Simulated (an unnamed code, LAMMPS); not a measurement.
# Settings and their price: liquid mixture of tetramethylsilane and dimethyl sulfoxide at 300 K (95 atoms)

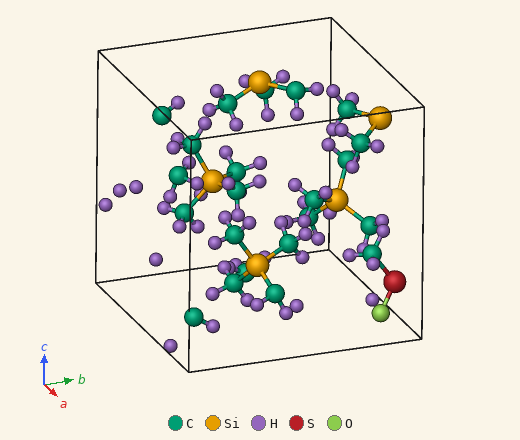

The cell (carbon teal, silicon orange, hydrogen purple, sulfur red, oxygen green). Bonds to atoms that aren't drawn are left out. Some periodic images of atoms are drawn too.

Density of this cell: 0.693 g/cm³. The cell holds 95 atoms: 22 C, 5 Si, 66 H, 1 S and 1 O. Cell: a = 10.756 Å, b = 10.756 Å, c = 10.756 Å, α = 90.0°, β = 90.0°, γ = 90.0°. 5 tetramethylsilane, 1 dimethyl sulfoxide placed at random, at 0.693 g/cm³; overlaps pushed apart, then 10 ps at 450 K with MMFF94 bonds, angles, torsions, charges and radii (Halgren, J. Comput. Chem. 17, 490 (1996)) in harmonic and 12-6 forms. Snapshot after 20 ps at 300 K and fixed volume.

Geometry: as in the input.

Reference run: Kohn-Sham DFT, PBE+D3(BJ), PAW (set soft_2), plane waves (unnamed code), cutoff 420 eV, Γ point, gaussian smearing of 0.05 eV.

| Quantity | Value |
| --- | --- |
| r.m.s. force component | 0.81 eV/Å |
| pressure | 3.402 GPa |
| gap (highest filled to lowest empty level) | 4.127 eV |
| SCF cycles | 9 |
| time | 7.5 s on 4 threads of Arm Neoverse V2, shared host |

**Question.** The same geometry is run again with each of these changes. How far do the results move, and how long does each run take?
- r2SCAN+rVV10 (500 eV)
- cutoff 600 eV
- k-mesh 2×2×2
- functional r2SCAN+D3(BJ) (500 eV)

Differences are against the plane-wave reference (Kohn-Sham DFT, PBE+D3(BJ), PAW (set soft_2), plane waves), whose r.m.s. force component is 0.810 eV/Å. Energies are set beside the reference only for runs with its functional, potentials and electron count. The program adds a Pulay correction for the finite basis to its stress, so pressure follows the cutoff otherwise than in a code without one. Times are for 4 threads of Arm Neoverse V2, shared host. The reference's time includes grids, which some other runs skip.

```csv
run,"Δ force, r.m.s. (meV/Å)",share of r.m.s. force (%),Δ energy (meV/atom),Δ pressure (GPa),Δ gap (eV),cycles,time,host memory (GiB)
reference,-,-,-,-,-,9,7.5 s,1.1
r2SCAN+rVV10 (500 eV),111,13.7,-,-0.961,0.527,9,91 s,4.0
cutoff 600 eV,5.44,0.671,-2.60,-0.0297,4.0e-4,9,13 s,1.8
k-mesh 2×2×2,2.40,0.296,-0.275,-0.0039,-0.0152,9,54 s,4.9
functional r2SCAN+D3(BJ) (500 eV),126,15.6,-,-1.08,0.637,9,26 s,2.9
```

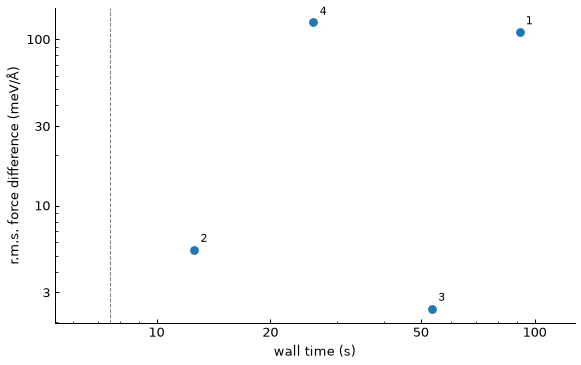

Force difference from the reference against wall time; the dashed line marks the reference's time. Points: 1 r2SCAN+rVV10 (500 eV); 2 cutoff 600 eV; 3 k-mesh 2×2×2; 4 functional r2SCAN+D3(BJ) (500 eV).

Among the changes of functional, dispersion, potentials or spin set against this reference, functional r2SCAN+D3(BJ) (500 eV) moves the forces most, by 126 meV/Å r.m.s. (16 %). Among numerical settings the force difference runs from 2.4 meV/Å (k-mesh 2×2×2) to 5.4 meV/Å (cutoff 600 eV). 

[Logs are printed without paths, hosts, clocks, repeated set-up lines and the standing remarks that a program may print on its own settings, such as how far it seeks lower states.]

[Hosts, paths, dates, database ids (printed as entryN), source tags and the programs' standing remarks are cut or masked in the printed files.]

[The MMFF94 radii named for the starting cell were scaled by 0.96; in molecules described by MMFF94, hydrogen bound to N, O or S took a small fixed 12-6 site in their place.]
